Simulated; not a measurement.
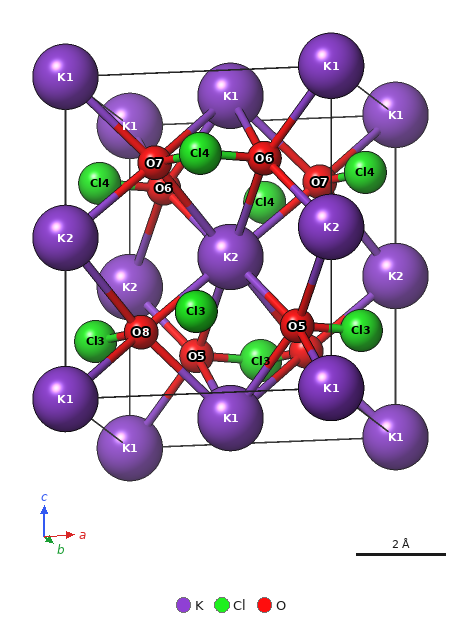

*The structure (ball-and-stick view of the cell 2 times as large as that of the calculation, set on its symmetry axes, seen at an oblique angle; atoms are numbered from 1 in the order of the input).*

## KClO2: single-point calculation

The run: single-point calculation of KClO2 (8 atoms in the cell). Method and program: DFT PBE, scalar-relativistic, plane waves, PAW, no spin polarisation.

The structure derives from an entry of the Crystallography Open Database. Figures and captions count atoms from 1; the log counts them from 0 in places.

**Input**
```yaml
crystal:
  lattice:
    - [3.0723, -3.1899, 0.0]
    - [3.0723, 3.1899, 0.0]
    - [0.0, 0.0, 7.3755]
  atoms:
    - { symbol: K, position: [0.0, 0.0, 0.0] }
    - { symbol: K, position: [0.0, 0.0, 0.5] }
    - { symbol: Cl, position: [0.53139, 0.46861, 0.25] }
    - { symbol: Cl, position: [0.46861, 0.53139, 0.75] }
    - { symbol: O, position: [0.469, 0.1184, 0.25] }
    - { symbol: O, position: [0.531, 0.8816, 0.75] }
    - { symbol: O, position: [0.1184, 0.469, 0.75] }
    - { symbol: O, position: [0.8816, 0.531, 0.25] }
basis:
  ecutwfc: 420
  fft_grid_basis: typed
kpoints:
  mp_grid: { grid: [6, 6, 4] }
hamiltonian:
  xc: pbe
  pseudopotentials: { kind: paw }
scf:
  occupations: { method: gaussian, width: 0.05 }
output:
  forces: true
  stress: true
  eigenvalues: true
  bader: true
  write_density: true
  volumetric_format: npy
  elf: true
```

Run on 2 threads of Arm Neoverse N1, 98 GiB of memory available, shared host.

Run as:
```bash
dft run input.yaml --threads 2 --pin off --max-ram 4096MiB --backend cpu --events-out ev --progress --plain --runs-dir out
```

**What the program printed**
```
Engine: dft, aarch64-unknown-linux-gnu
Pseudopotentials: kind: paw
Pseudopotential: K, paw, valence charge 9, recommended cutoff 420 eV (normal), K.paw
Pseudopotential: Cl, paw, valence charge 7, recommended cutoff 420 eV (normal), Cl.paw
Pseudopotential: O, paw, valence charge 6, recommended cutoff 420 eV (normal), O.paw
Functional definition: PBE
  parameter kappa = 0.804
  parameter beta = 0.06672455060314922
  exchange = pbe_x(kappa = kappa, mu = beta*pi^2/3)
  correlation = pbe_c(beta = beta)
Crystal: 8 atoms, lattice volume = 144.565 Å³
Basis set: ecut = 420 eV, 2837 PW (Γ), exchange–correlation on 60×60×100 points (8 copies of the dense FFT grid, shifted against one another)
Bands: 36, of which v1, the nominal top of the filled ones, is band 28 counted from 1 (27 counted from 0)
Symmetry: 8 space group operations
Space group: Cmcm (ITA 63), of the structure as read, at distance tolerance 5.2e-5 Å
k-points: 39 of 144
Non-local potential: K, projectors of the file, l = 0: 3, l = 1: 2, l = 2: 2
Non-local potential: Cl, projectors of the file, l = 0: 2, l = 1: 2, l = 2: 2
Non-local potential: O, projectors of the file, l = 0: 2, l = 1: 2, l = 2: 1
PAW form: soft (Blöchl's): semilocal exchange-correlation on the pseudo side does not see the compensation charge
PAW one-centre angular grid: K, 110 points (default); XC on 64 Gauss nodes
PAW one-centre angular grid: Cl, 110 points (default); XC on 64 Gauss nodes
PAW one-centre angular grid: O, 110 points (default); XC on 64 Gauss nodes
Initial density: superposition of atomic densities (neutral atoms: chi_scale 0, normalization atom), corrected by the library's trained network
Initial wavefunctions: pseudopotential atomic-orbital guess
Functional: x = pbe(κ = 0.804, μ = 0.2195149727645171), c = pbe(β = 0.06672455060314922)
SCF iter   1: F=—  HF=-7499.758621 eV  |F-HF|=—  |Δ(HF+E_count)|=         —  Δρ=1.83e-3  dr2=1.48e-3  ethr=1.77e-3  ⟨swp⟩=7.2  Hψ=6842  notcnv=0  defer=1
preconditioner: auto → Resta (q_TF=auto, 2.329 Å⁻¹)  ε∞=3.5  [insulator: Δε(μ)=2.285 eV  Ē_g=13.631 eV  σ=0.050 eV  W_gap=1.00  n_scr=36 (ndim 8)  ℏωp=21.4 eV  f_vac=0.079  D(μ)=0.00/eV (n_scr^D=0)  ε∞_Penn≈3.5]
SCF iter   2: F=—  HF=-7499.760966 eV  |F-HF|=—  |Δ(HF+E_count)|=   2.35e-3  Δρ=1.03e-3  dr2=5.13e-4  ethr=2.64e-6  ⟨swp⟩=2.0  Hψ=2810  notcnv=0  defer=3
SCF iter   3: F=—  HF=-7499.762230 eV  |F-HF|=—  |Δ(HF+E_count)|=   1.26e-3  Δρ=2.94e-4  dr2=6.67e-5  ethr=9.16e-7  ⟨swp⟩=2.3  Hψ=2072  notcnv=0  defer=3
SCF iter   4: F=—  HF=-7499.762330 eV  |F-HF|=—  |Δ(HF+E_count)|=   9.94e-5  Δρ=1.21e-4  dr2=1.12e-5  ethr=1.19e-7  ⟨swp⟩=2.0  Hψ=2149  notcnv=0  defer=3
SCF iter   5: F=—  HF=-7499.762331 eV  |F-HF|=—  |Δ(HF+E_count)|=   1.73e-6  Δρ=4.36e-5  dr2=2.31e-6  ethr=2.00e-8  ⟨swp⟩=2.1  Hψ=2039  notcnv=0  defer=3
SCF iter   6: F=—  HF=-7499.762333 eV  |F-HF|=—  |Δ(HF+E_count)|=   1.37e-6  Δρ=2.00e-5  dr2=4.25e-7  ethr=4.13e-9  ⟨swp⟩=2.1  Hψ=1802  notcnv=0  defer=3
SCF iter   7: F=-7499.762333 eV  HF=-7499.762333 eV  |F-HF|=2.76e-8  |Δ(HF+E_count)|=   4.63e-7  Δρ=4.26e-6  dr2=2.56e-8  ethr=1.79e-10  ⟨swp⟩=9.4  Hψ=6530  notcnv=0
SCF 1 converged in 7 iterations: F = -7499.762333 eV  dr2 = 2.56e-8
  greatest PAW one-centre occupation: 0.987 electrons in one spin orbital (limit 2), on the K atom at site 1 (counted from 0), in its partial waves of l = 0
SCF converged after 7 iterations
Free energy (F): -7499.762333 eV
Harris-Foulkes:  -7499.762333 eV  (|F-HF|=2.76e-8)
Internal energy: -7499.762333 eV  (E = F + TS)
E sigma→0 (E₀):  -7499.762333 eV
Fermi energy:    5.890912 eV
--- Per-component energies (eV) ---
  E_band       = -359.596641
  E_kinetic    = 1536.767498
  E_local      = -3334.769222  (includes V_loc(G=0)·N_el)
  E_nonlocal   = 275.842443
  E_hartree    = 1153.287568
  E_xc         = -779.931054
  E_vxc        = -950.673093  (∫ρ·V_xc dr)
  E_paw        = -3513.213925  (= ΣΔE_a)
  E_vpaw       = -193.350279  (= ΣTr[D̂ρ^β])
  E_aug_tail   = 0.009705  (compensation charges beyond the density's cutoff)
  E_ewald      = -2837.755345
  E_smearing   = -0.000000  (= −TS)
  E_closure    = -0.000000  (closes the sum)
  Σ components = -7499.762333   (vs F -7499.762333, Δ=0.00e0)
--- Forces (eV/Å), atoms counted from 1 ---
  atom   1  K      0.00000000     0.00000000     0.00000000
  atom   2  K      0.00000000     0.00000000     0.00000000
  atom   3  Cl     0.00000000     0.72908095     0.00000000
  atom   4  Cl     0.00000000    -0.72908095     0.00000000
  atom   5  O     -0.59251040    -0.35471630     0.00000000
  atom   6  O      0.59251040     0.35471630     0.00000000
  atom   7  O     -0.59251040     0.35471630     0.00000000
  atom   8  O      0.59251040    -0.35471630     0.00000000
  max |Σ_I F_I| component: 2.22e-16 eV/Å
--- Stress (GPa, compression-positive) ---
        4.685715       0.000000       0.000000
        0.000000       3.023834       0.000000
        0.000000       0.000000       1.322950
  P = ⅓ Tr σ = 3.0108 GPa (30.108 kbar)
--- Band table (eV; the first three rows and the last of 39) ---
  k-point 0: bands = ["-24.6870", "-24.6521", "-18.6395", "-18.6202", "-15.0555", "-15.0552", "-8.7627", "-8.3272", "-8.2033", "-8.1575", "-8.1373", "-8.1210", "-8.0455", "-7.8039", "-3.2489", "-3.2426", "-3.2134", "-3.0593", "-2.6739", "-1.7917", "1.4233", "1.5803", "1.6062", "1.6620", "1.8765", "1.8922", "4.2656", "4.7469", "8.0159", "9.2788", "9.5511", "9.6947", "9.8711", "10.4079", "10.7273", "11.8049"]
  k-point 1: bands = ["-24.6819", "-24.6572", "-18.6367", "-18.6230", "-15.0555", "-15.0553", "-8.7135", "-8.4211", "-8.1938", "-8.1523", "-8.1468", "-8.1265", "-7.9819", "-7.8263", "-3.2442", "-3.2259", "-3.2191", "-3.1094", "-2.5304", "-1.9213", "1.4550", "1.5833", "1.6247", "1.6903", "1.8467", "1.8500", "4.3308", "4.6697", "8.2188", "9.1236", "9.5680", "9.6699", "9.9512", "10.5317", "10.7076", "11.7989"]
  k-point 2: bands = ["-24.6696", "-24.6696", "-18.6298", "-18.6298", "-15.0554", "-15.0554", "-8.5831", "-8.5831", "-8.1705", "-8.1705", "-8.1395", "-8.1395", "-7.8898", "-7.8898", "-3.2321", "-3.2321", "-3.1791", "-3.1791", "-2.2240", "-2.2240", "1.5234", "1.5234", "1.7203", "1.7203", "1.7860", "1.7860", "4.4943", "4.4943", "8.6935", "8.6935", "9.6149", "9.6149", "10.1869", "10.1869", "11.5193", "11.5193"]
  k-point 38: bands = ["-24.6603", "-24.6603", "-18.5075", "-18.5075", "-15.2212", "-15.2212", "-9.1875", "-9.1875", "-8.2304", "-8.2304", "-8.1740", "-8.1740", "-8.0573", "-8.0573", "-2.3276", "-2.3276", "-2.1641", "-2.1641", "-1.9562", "-1.9562", "1.5180", "1.5180", "1.5751", "1.5751", "2.2021", "2.2021", "3.8769", "3.8769", "7.1399", "7.1399", "7.2218", "7.2218", "10.9244", "10.9244", "12.8122", "12.8122"]
--- Bader charges: 8 sites ---
  site symbol  charge [e]  shift [e]
     0      K      0.8668     0.0000
     1      K      0.8668     0.0000
     2     Cl      0.9294     0.0063
     3     Cl      0.9294     0.0063
     4      O     -0.8981     0.0031
     5      O     -0.8981     0.0031
     6      O     -0.8981     0.0031
     7      O     -0.8981     0.0031
  estimated error of the sums over rays = 3.7e-4 e
```

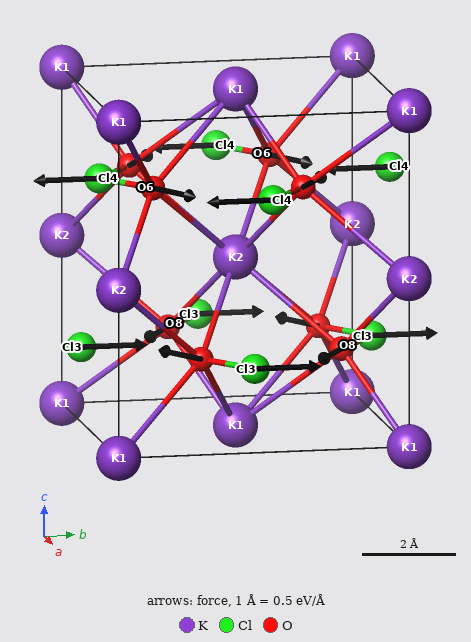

*Forces on the atoms as black arrows (ball-and-stick view of the cell 2 times as large as that of the calculation, set on its symmetry axes, seen slightly off an axis; atoms are numbered from 1 in the order of the input).*

The largest act on Cl3, Cl4 (0.73 eV/Å); all 4 O atoms (0.69 eV/Å). The geometry is not a stationary point of this energy.

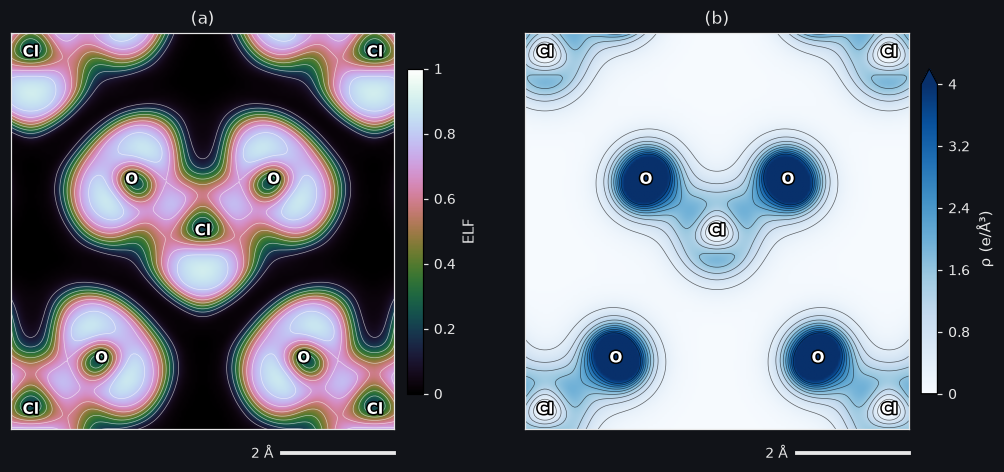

*(a) electron localisation function; (b) valence pseudo-density on the (001) plane of the conventional cell.*

Cl–O (1.57 Å): ρ is about 1.9 e/Å³ halfway; the ELF peaks at about 0.75 between the atoms, which marks localised, shared-pair bonding. Away from the nuclei the density in this plane falls to 0.02 e/Å³ at its lowest. In a PAW calculation such maps are meaningful between the atoms, not at the nuclei.

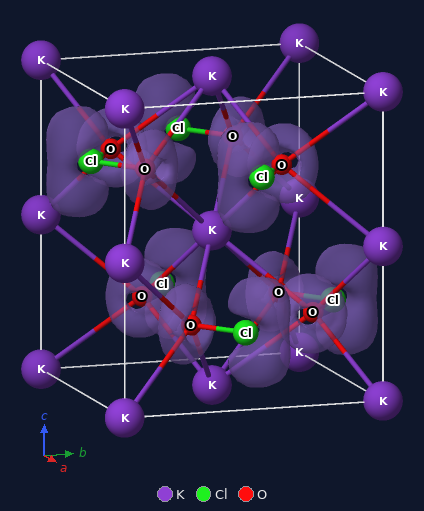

*Isosurface of the ELF at 0.8 (purple), seen slightly off an axis. Core shells and regions of very low density are left out. Sticks mark near contacts. The outline is the cell set on symmetry axes.*

Values along some short contacts: Cl–O (1.57 Å): the ELF peaks at about 0.75 between the atoms (a shared electron pair). K–O (2.81 Å): the ELF is about 0 at the midpoint, which marks two separate closed shells.

**Summary**

```csv
quantity,value
outcome,converged
space group (tolerance 0.01 Å),Cmcm (63)
electrons treated,56
free energy,−7499.7623 eV
Fermi energy,5.891 eV
gap on the k-point mesh,2.29 eV
pressure,3.01 GPa
largest force (length of the vector),0.729 eV/Å
wall time,55 s (CPU time 1.8 min)
peak memory,0.46 GiB
```
